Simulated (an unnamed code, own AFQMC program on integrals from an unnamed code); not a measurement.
# AlSiH (singlet): AFQMC on the coupled-cluster ladder, cc-pVDZ, part 2 of 3

unnamed code, Gaussian basis, and an in-house AFQMC program on its integrals; all values are calculated; cc-pVDZ, frozen cores.

## Step 15: PBE0 (unrestricted)

in.yaml

```yaml
crystal:
  periodic: [false, false, false]
  atoms:
    - {symbol: Si, position_ang: [0.000000, -0.066010, 1.277710]}
    - {symbol: Al, position_ang: [0.000000, 0.014356, -1.367591]}
    - {symbol: H, position_ang: [0.000000, 1.455013, 1.006599]}
basis:
  gaussian: {orbitals: def2-TZVP}
magnetization: {spin_polarized: true, initial_magnetization: 0}
hamiltonian: {xc: {name: PBE0}}
output: {orbitals: {seedname: orbitals}}
```

The run is started by

```
$ dft run in.yaml --threads 1 --pin off --events-out ev --progress --plain --max-ram 8192MiB --backend cpu
```

Output (excerpt; [...] marks lines left out):

```text
Functional definition: PBE0
  name "PBE0"
  cite "Adamo & Barone, J. Chem. Phys. 110, 6158 (1999) doi:10.1063/1.478522"
  cite "Perdew, Burke & Ernzerhof, Phys. Rev. Lett. 77, 3865 (1996) doi:10.1103/PhysRevLett.77.3865"
  parent pbe
[...]
591 factors; their error is unknown
[...]
mean field -14481.74225457 eV, -532.1942117781 hartree, gradient 2.4e-6 eV, S^2 1.008001; 12 other end points of the search recorded, 0 dependent functions left out
reference -14481.74227875 eV, -532.1942126665 hartree; 14, 14 occupied and 66, 66 virtual orbitals, 591 factors
Total energy: -14481.74227875 eV, -532.1942126665 hartree
```

Run time: 14 s. Hardware: 1 thread of AMD EPYC 7R13 (Zen 3), shared host; peak memory 1.5 GiB.

From the report: ⟨S²⟩ of the determinant 1.008 (pure singlet: 0.00). The determinant of PBE0 (⟨S²⟩ 1.01) is far from a pure spin state, so its energy mixes those of several spin states; that is harmless only where they are near-degenerate.

## Step 16: B3LYP (unrestricted)

in.yaml, as its differences from that of step 15:

```diff
@@ -9,3 +9,2 @@
 magnetization: {spin_polarized: true, initial_magnetization: 0}
-hamiltonian: {xc: {name: PBE0}}
-output: {orbitals: {seedname: orbitals}}
+hamiltonian: {xc: {name: B3LYP}}
```

Same command.

Output (excerpt; [...] marks lines left out):

```text
Functional definition: B3LYP
  name "B3LYP"
  cite "Stephens, Devlin, Chabalowski & Frisch, J. Phys. Chem. 98, 11623 (1994) doi:10.1021/j100096a001"
  cite "Becke, Phys. Rev. A 38, 3098 (1988) doi:10.1103/PhysRevA.38.3098"
  cite "Lee, Yang & Parr, Phys. Rev. B 37, 785 (1988) doi:10.1103/PhysRevB.37.785"
  cite "Vosko, Wilk & Nusair, Can. J. Phys. 58, 1200 (1980) doi:10.1139/p80-159"
[...]
564 factors; their error is unknown
[...]
mean field -14489.38471206 eV, -532.4750669105 hartree, gradient 6.6e-6 eV, S^2 0.974763; 10 other end points of the search recorded, 0 dependent functions left out
reference -14489.38490815 eV, -532.4750741166 hartree; 14, 14 occupied and 66, 66 virtual orbitals, 564 factors
Total energy: -14489.38490815 eV, -532.4750741166 hartree
```

It took 13 s on 1 thread of AMD EPYC 7R13 (Zen 3), shared host; peak memory 1.5 GiB.

From the report: ⟨S²⟩ of the determinant 0.975 (pure singlet: 0.00). The determinant of B3LYP (⟨S²⟩ 0.97) is far from a pure spin state, so its energy mixes those of several spin states; that is harmless only where they are near-degenerate.

## Step 17: wB97M-V (unrestricted)

in.yaml, as its differences from that of step 16:

```diff
@@ -9,2 +9,3 @@
 magnetization: {spin_polarized: true, initial_magnetization: 0}
-hamiltonian: {xc: {name: B3LYP}}
+hamiltonian: {xc: {name: wB97M-V}}
+output: {orbitals: {seedname: orbitals}}
```

The command is unchanged.

Output (excerpt; [...] marks lines left out):

```text
Functional definition: wB97M-V
  name "wB97M-V"
  cite "Mardirossian & Head-Gordon, J. Chem. Phys. 144, 214110 (2016) doi:10.1063/1.4952647"
  cite "Becke, J. Chem. Phys. 107, 8554 (1997) doi:10.1063/1.475007"
  cite "Vydrov & Van Voorhis, J. Chem. Phys. 133, 244103 (2010) doi:10.1063/1.3521275"
  # Of w^i u^j: cxij and so on, Table III.
[...]
  gx(w, u) = 1 - cx + cx01*u + cx10*w
[...]
      + integral(e_c_pw_mod_opposite_spin*gos(b97_w_opposite, b97_u_opposite)) + vv10(b, c)
555 factors; their error is unknown
136 factors; integrals over basis functions are off by at most 5.6e-5 eV
[...]
mean field -14486.96158008 eV, -532.3860184526 hartree, gradient 9.8e-6 eV, S^2 0.851109; 9 other end points of the search recorded, 0 dependent functions left out
reference -14486.96161482 eV, -532.3860197292 hartree; 14, 14 occupied and 66, 66 virtual orbitals, 555 factors
Total energy: -14486.96161482 eV, -532.3860197292 hartree
```

Wall time 41 s (1 thread of AMD EPYC 7R13 (Zen 3), shared host); peak memory 1.5 GiB.

From the report: ⟨S²⟩ of the determinant 0.851 (pure singlet: 0.00). The determinant of wB97M-V (⟨S²⟩ 0.85) is far from a pure spin state, so its energy mixes those of several spin states; that is harmless only where they are near-degenerate.

## Step 18: B2PLYP (unrestricted)

in.yaml, as its differences from that of step 17:

```diff
@@ -9,3 +9,3 @@
 magnetization: {spin_polarized: true, initial_magnetization: 0}
-hamiltonian: {xc: {name: wB97M-V}}
-output: {orbitals: {seedname: orbitals}}
+hamiltonian: {xc: {name: B2PLYP}}
+correlation: {electrons: outside_noble_gas}
```

Launched as before.

Output (excerpt; [...] marks lines left out):

```text
Functional definition: B2PLYP
  name "B2PLYP"
  cite "Grimme, J. Chem. Phys. 124, 034108 (2006) doi:10.1063/1.2148954"
  cite "Becke, Phys. Rev. A 38, 3098 (1988) doi:10.1103/PhysRevA.38.3098"
  cite "Lee, Yang & Parr, Phys. Rev. B 37, 785 (1988) doi:10.1103/PhysRevB.37.785"
[...]
501 factors; integrals over basis functions are off by at most 1.1e-3 eV
[...]
mean field -14480.28854071 eV, -532.1407887789 hartree, gradient 3.0e-6 eV, S^2 1.006134; 14 other end points of the search recorded, 0 dependent functions left out
10 core orbitals not correlated: weight in the atoms' cores, before any rotation towards them, 1.000 or more for the frozen orbitals, at most 0.000 for the correlated occupied ones
reference -14480.28866418 eV, -532.1407933164 hartree; 4, 4 occupied and 66, 66 virtual orbitals, 501 factors
second order -4.64467530 eV of doubles, -0.00000000 eV of singles
Total energy: -14481.54272651 eV, -532.1868792570 hartree
```

It took 16 s on 1 thread of AMD EPYC 7R13 (Zen 3), shared host; peak memory 1.5 GiB.

From the report: ⟨S²⟩ of the determinant 1.006 (pure singlet: 0.00). The determinant of B2PLYP (⟨S²⟩ 1.01) is far from a pure spin state, so its energy mixes those of several spin states; that is harmless only where they are near-degenerate.

## Step 19: Phaseless AFQMC, CISD trial on RHF

It reads the integrals that the CCSD(T) run on this determinant wrote.

The run is started by

```
$ afqmc ham --method phaseless --trial cisd --walkers 4000 --populations 20 --least-time 60 --time-step 0.005 --steps-per-block 50 --equilibration-blocks 28 --max-blocks 4000 --target-error 0.00017 --factor-cut 1e-05 --seed 1826 --release-times 0.24,0.51,0.99,1.62,2.4 --release-step 0.03 --release-every 3 --taylor-order 6
```

Output:

```text
orbitals 31  electrons 4 4  factors 223 of 411
reference energy -531.32700382 Eh
CCSD correlation -0.16253422 Eh in 14 cycles, weight of the determinant in the CISD state 0.8393
energy of the start -531.489532 Eh
 block  time / (1/Eh)  mean weight  energy / Eh
     1     0.250  1.0001  -531.487227
     2     0.500  0.9999  -531.487046
     3     0.750  0.9999  -531.487688
     4     1.000  0.9999  -531.488515
     5     1.250  1.0000  -531.489381
     6     1.500  0.9999  -531.490383
     7     1.750  1.0000  -531.491367
     8     2.000  0.9998  -531.492099
     9     2.250  0.9999  -531.492625
    10     2.500  0.9998  -531.492995
    11     2.750  1.0000  -531.493037
    12     3.000  0.9999  -531.493520
    13     3.250  0.9997  -531.493772
    14     3.500  0.9998  -531.493585
    15     3.750  1.0001  -531.493993
    16     4.000  0.9999  -531.494159
    17     4.250  1.0000  -531.494303
    18     4.500  0.9998  -531.493969
    19     4.750  1.0002  -531.494242
    20     5.000  1.0000  -531.494738
    21     5.250  0.9999  -531.494767
    22     5.500  0.9998  -531.494871
    23     5.750  1.0000  -531.494714
    24     6.000  0.9999  -531.494685
    25     6.250  1.0001  -531.495397
    26     6.500  1.0002  -531.495950
    27     6.750  0.9999  -531.495637
    28     7.000  1.0000  -531.495919
    29     7.250  1.0000  -531.495222
    30     7.500  1.0000  -531.495136
    31     7.750  1.0000  -531.494976
    32     8.000  1.0000  -531.494624
    33     8.250  0.9999  -531.495210
    34     8.500  0.9999  -531.494707
    35     8.750  1.0000  -531.495143
    36     9.000  0.9998  -531.495566
    37     9.250  1.0003  -531.495568
    38     9.500  1.0000  -531.495532
    39     9.750  1.0001  -531.495366
    40    10.000  0.9999  -531.495095
    41    10.250  0.9999  -531.495083
    42    10.500  1.0000  -531.495028
    43    10.750  0.9998  -531.496324
    44    11.000  1.0001  -531.495047
    45    11.250  1.0001  -531.495009
    46    11.500  1.0002  -531.494967
    47    11.750  0.9996  -531.494863
    48    12.000  1.0002  -531.494632
    49    12.250  1.0001  -531.495023
    50    12.500  0.9998  -531.495271
    51    12.750  1.0000  -531.495152
    52    13.000  1.0000  -531.494925
    53    13.250  0.9999  -531.495647
    54    13.500  1.0001  -531.496030
    55    13.750  1.0002  -531.495501
    56    14.000  1.0000  -531.495555
    57    14.250  1.0001  -531.495138
    58    14.500  0.9998  -531.495356
    59    14.750  0.9999  -531.494904
    60    15.000  1.0000  -531.495386
    61    15.250  1.0000  -531.494971
    62    15.500  0.9999  -531.495323
    63    15.750  0.9999  -531.494785
    64    16.000  1.0002  -531.495197
    65    16.250  1.0001  -531.494850
    66    16.500  1.0002  -531.495180
    67    16.750  1.0000  -531.494864
    68    17.000  0.9999  -531.495126
    69    17.250  1.0003  -531.495096
    70    17.500  0.9997  -531.495704
    71    17.750  1.0002  -531.495763
    72    18.000  1.0002  -531.495547
    73    18.250  1.0000  -531.495541
    74    18.500  1.0002  -531.496397
    75    18.750  1.0001  -531.495967
    76    19.000  1.0002  -531.495603
    77    19.250  0.9999  -531.495573
    78    19.500  1.0001  -531.495827
error from the spread of 20 populations
released: time / (1/Eh)  energy / Eh  error  mean overlap
  0.24  -531.495550  0.000140  1.0001
  0.51  -531.495815  0.000126  0.9980
  0.99  -531.495912  0.000096  0.9981
  1.62  -531.496069  0.000071  0.9949
  2.40  -531.496356  0.000144  0.9915
energy -531.495286 +/- 0.000091 Eh
```

Energy -14462.7235 ± 0.0025 eV. Caveats: constraint bias not in the error.

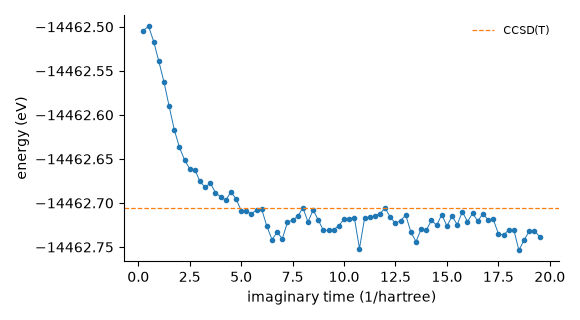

Block energies along the walk.

## Step 20: Phaseless AFQMC, single-determinant trial on RHF

It reads the integrals that the CCSD(T) run on this determinant wrote.

The run is started by

```
$ afqmc ham --method phaseless --trial hf --walkers 4000 --populations 20 --least-time 40 --time-step 0.005 --steps-per-block 20 --equilibration-blocks 112 --max-blocks 4000 --target-error 0.0008500000000000001 --factor-cut 1e-05 --seed 7931 --taylor-order 6
```

Output:

```text
orbitals 31  electrons 4 4  factors 223 of 411
reference energy -531.32700382 Eh
CCSD correlation -0.16253422 Eh in 14 cycles, weight of the determinant in the CISD state 0.8393
energy of the start -531.327004 Eh
 block  time / (1/Eh)  mean weight  energy / Eh
     1     0.100  1.0004  -531.346019
     2     0.200  1.0008  -531.362449
     3     0.300  1.0008  -531.376762
     4     0.400  1.0006  -531.388975
     5     0.500  1.0007  -531.399206
     6     0.600  1.0007  -531.408293
     7     0.700  1.0004  -531.416602
     8     0.800  1.0003  -531.423405
     9     0.900  1.0005  -531.428878
    10     1.000  1.0003  -531.434536
    13     1.300  1.0003  -531.447892
    17     1.700  1.0003  -531.459959
    21     2.100  1.0002  -531.469264
    25     2.500  1.0003  -531.476091
    29     2.900  1.0000  -531.483198
    33     3.300  1.0001  -531.488892
    37     3.700  1.0001  -531.485973
    41     4.100  1.0000  -531.488349
    45     4.500  0.9999  -531.491615
    49     4.900  1.0000  -531.495410
    53     5.300  0.9999  -531.492288
    57     5.700  1.0000  -531.492327
    61     6.100  0.9998  -531.492528
    65     6.500  1.0001  -531.491211
    69     6.900  0.9999  -531.490932
    73     7.300  1.0002  -531.496950
    77     7.700  0.9998  -531.493966
    81     8.100  1.0001  -531.496568
    85     8.500  0.9998  -531.494239
    89     8.900  0.9998  -531.498432
    93     9.300  0.9999  -531.497305
    97     9.700  0.9997  -531.498285
   101    10.100  0.9997  -531.497095
   105    10.500  0.9999  -531.496258
   109    10.900  0.9999  -531.493485
   113    11.300  0.9999  -531.489297
   117    11.700  1.0000  -531.490329
   121    12.100  1.0002  -531.495227
   125    12.500  1.0003  -531.497156
   129    12.900  1.0003  -531.495925
   133    13.300  1.0000  -531.493452
   137    13.700  0.9999  -531.494958
   141    14.100  0.9998  -531.492061
   145    14.500  1.0000  -531.498520
   149    14.900  1.0002  -531.494446
   153    15.300  0.9999  -531.496898
   157    15.700  0.9999  -531.493819
   161    16.100  0.9998  -531.497109
   165    16.500  1.0000  -531.496187
   169    16.900  1.0002  -531.496361
   173    17.300  0.9998  -531.499197
   177    17.700  0.9998  -531.495945
   181    18.100  1.0002  -531.497030
   185    18.500  1.0000  -531.495977
   189    18.900  0.9999  -531.493645
error from the spread of 20 populations
energy -531.495598 +/- 0.000824 Eh
```

Energy -14462.7320 ± 0.0224 eV. Caveats: constraint bias not in the error.

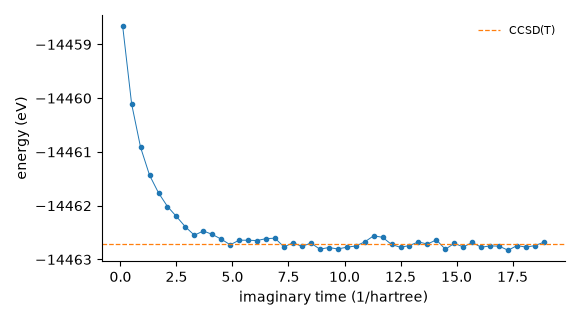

Block energies along the walk.

## Step 21: Free-projection AFQMC, CISD trial on RHF

It reads the integrals that the CCSD(T) run on this determinant wrote.

The run is started by

```
$ afqmc ham --method free --trial cisd --walkers 4000 --time-step 0.03 --max-blocks 4000 --target-error 0.00034 --factor-cut 1e-05 --seed 4273 --times 0,0.3,0.6,1.2,1.8,2.4,3.6,4.8,6 --taylor-order 8
```

Output:

```text
orbitals 31  electrons 4 4  factors 223 of 411
reference energy -531.32700382 Eh
CCSD correlation -0.16253422 Eh in 14 cycles, weight of the determinant in the CISD state 0.8393
repeat  energy at the last time / Eh  error
    10  -531.496364  0.000153
    20  -531.496295  0.000126
    30  -531.496344  0.000094
time / (1/Eh)  energy / Eh  error  mean overlap
  0.00  -531.489569  0.000046  1.1916
  0.30  -531.492014  0.000049  1.1905
  0.60  -531.493418  0.000045  1.1901
  1.20  -531.494843  0.000046  1.1908
  1.80  -531.495451  0.000046  1.1954
  2.40  -531.495738  0.000044  1.2015
  3.60  -531.496117  0.000076  1.2041
  4.80  -531.496232  0.000097  1.2062
  6.00  -531.496377  0.000097  1.2095
energy -531.496377 +/- 0.000097 Eh
```

Energy -14462.7532 ± 0.0026 eV. The run doesn't count as converged. Caveats: remainder of the start not in the error; start not forgotten.

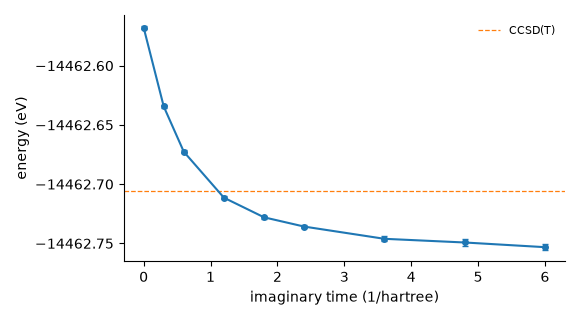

Energy against projection time, with error bars.

## Step 22: Phaseless AFQMC, first-order trial on RHF (settings varied)

It reads the integrals that the CCSD(T) run on this determinant wrote.

The run is started by

```
$ afqmc ham --method phaseless --trial mp1 --walkers 20 --populations 1 --least-time 40 --time-step 0.04 --steps-per-block 50 --equilibration-blocks 5 --max-blocks 10 --target-error 0.00068 --factor-cut 1e-05 --seed 1788 --taylor-order 8
```

Output:

```text
orbitals 31  electrons 4 4  factors 223 of 411
reference energy -531.32700382 Eh
CCSD correlation -0.16253422 Eh in 14 cycles, weight of the determinant in the CISD state 0.8393
energy of the start -531.449445 Eh
 block  time / (1/Eh)  mean weight  energy / Eh
     1     2.000  1.0148  -531.489603
     2     4.000  0.9978  -531.489897
     3     6.000  0.9979  -531.487042
     4     8.000  0.9775  -531.497869
     5    10.000  1.0169  -531.492438
     6    12.000  0.9944  -531.489336
     7    14.000  0.9848  -531.487434
     8    16.000  0.9954  -531.479330
     9    18.000  0.9890  -531.511431
    10    20.000  1.0145  -531.564557
    11    22.000  1.0092  -531.499895
    12    24.000  0.9900  -531.489854
    13    26.000  0.9891  -531.502121
    14    28.000  0.9930  -531.490556
    15    30.000  1.0163  -531.489740
no energy: too few blocks
```

No energy. The run doesn't count as converged.

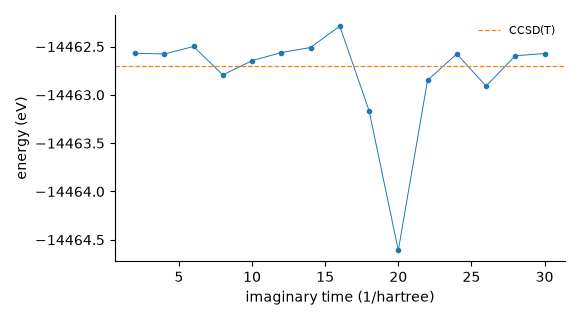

Block energies along the walk.

## Step 23: Phaseless AFQMC, CISD trial on RHF (settings varied)

It reads the integrals that the CCSD(T) run on this determinant wrote.

The run is started by

```
$ afqmc ham --method phaseless --trial cisd --walkers 80 --populations 1 --least-time 40 --time-step 0.02 --steps-per-block 5 --equilibration-blocks 100 --max-blocks 600 --target-error 0.00068 --factor-cut 1e-05 --seed 4277 --taylor-order 4
```

Output:

```text
orbitals 31  electrons 4 4  factors 223 of 411
reference energy -531.32700382 Eh
CCSD correlation -0.16253422 Eh in 14 cycles, weight of the determinant in the CISD state 0.8393
energy of the start -531.489532 Eh
 block  time / (1/Eh)  mean weight  energy / Eh
     1     0.100  0.9958  -531.488254
     2     0.200  1.0020  -531.487562
     3     0.300  0.9941  -531.487099
     4     0.400  0.9983  -531.486919
     5     0.500  1.0040  -531.487152
     6     0.600  0.9959  -531.487549
     7     0.700  0.9963  -531.488140
     8     0.800  1.0017  -531.488358
     9     0.900  1.0028  -531.489487
    10     1.000  1.0046  -531.489784
    13     1.300  1.0011  -531.491979
    25     2.500  1.0038  -531.492322
    37     3.700  0.9979  -531.496617
    49     4.900  0.9950  -531.494230
    61     6.100  1.0009  -531.499031
    73     7.300  0.9945  -531.492998
    85     8.500  1.0028  -531.493170
    97     9.700  0.9955  -531.491450
   109    10.900  1.0004  -531.494649
   121    12.100  0.9990  -531.492767
   133    13.300  1.0037  -531.494069
   145    14.500  0.9950  -531.494164
   157    15.700  1.0017  -531.499032
   169    16.900  0.9995  -531.491808
   181    18.100  0.9971  -531.493576
   193    19.300  1.0025  -531.494691
   205    20.500  1.0018  -531.495948
   217    21.700  0.9984  -531.494226
   229    22.900  1.0028  -531.495093
   241    24.100  1.0047  -531.495780
   253    25.300  1.0033  -531.489972
   265    26.500  0.9983  -531.492457
   277    27.700  1.0044  -531.495802
   289    28.900  1.0019  -531.496248
   301    30.100  1.0012  -531.493153
   313    31.300  0.9942  -531.492878
   325    32.500  0.9968  -531.492642
   337    33.700  0.9989  -531.492311
   349    34.900  0.9958  -531.492057
   361    36.100  0.9996  -531.493353
   373    37.300  0.9988  -531.491609
   385    38.500  1.0007  -531.487695
   397    39.700  0.9918  -531.493484
   409    40.900  1.0025  -531.499409
   421    42.100  1.0042  -531.493675
   433    43.300  0.9966  -531.494793
   445    44.500  1.0055  -531.492559
   457    45.700  0.9923  -531.493588
   469    46.900  1.0041  -531.493148
   481    48.100  0.9971  -531.499974
   493    49.300  0.9964  -531.497735
blocks merged  error / Eh  count
     1  0.000145  400
     2  0.000195  200
     4  0.000261  100
     8  0.000312  50
    16  0.000329  25
    32  0.000368  12
energy -531.494470 +/- 0.000329 Eh
```

Hardware: 1 × NVIDIA H100 80GB HBM3 with 2 threads of AMD EPYC 7R13 (Zen 3), shared host.

Energy -14462.7013 ± 0.0090 eV. Caveats: constraint bias not in the error.

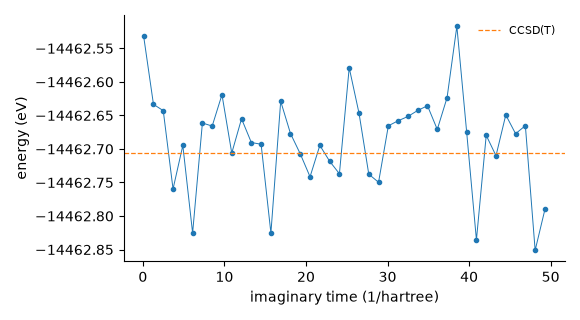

Block energies along the walk.

## Step 24: UHF

in.yaml, as its differences from that of step 18:

```diff
@@ -7,5 +7,5 @@
 basis:
-  gaussian: {orbitals: def2-TZVP}
+  gaussian: {orbitals: cc-pVDZ}
 magnetization: {spin_polarized: true, initial_magnetization: 0}
-hamiltonian: {xc: {name: B2PLYP}}
-correlation: {electrons: outside_noble_gas}
+hamiltonian: {xc: hf}
+output: {orbitals: {seedname: orbitals}}
```

The run is started by

```
$ dft run in.yaml --threads 1 --pin off --events-out ev --progress --plain --max-ram 24576MiB --backend cuda --devices 0, --max-vram 18GiB
```

Output (excerpt; [...] marks lines left out):

```text
Functional definition: HF
  name "HF"
  cite "Fock, Z. Phys. 61, 126 (1930) doi:10.1007/BF01340294"
  parent pbe
[...]
411 factors; integrals over basis functions are off by at most 1.2e-3 eV
[...]
mean field -14458.83552425 eV, -531.3524049656 hartree, gradient 9.1e-6 eV, S^2 1.133743; 12 other end points of the search recorded, 0 dependent functions left out
reference -14458.83552425 eV, -531.3524049656 hartree; 14, 14 occupied and 27, 27 virtual orbitals, 411 factors
Total energy: -14458.83552425 eV, -531.3524049656 hartree
```

Run time: 5.5 s. Hardware: 1 × NVIDIA H100 80GB HBM3 with 1 thread of AMD EPYC 7R13 (Zen 3), shared host; peak host memory 1.5 GiB.

From the report: ⟨S²⟩ of the determinant 1.134 (pure singlet: 0.00). The determinant of HF (⟨S²⟩ 1.13) is far from a pure spin state, so its energy mixes those of several spin states; that is harmless only where they are near-degenerate.

[end of part 2 of 3]
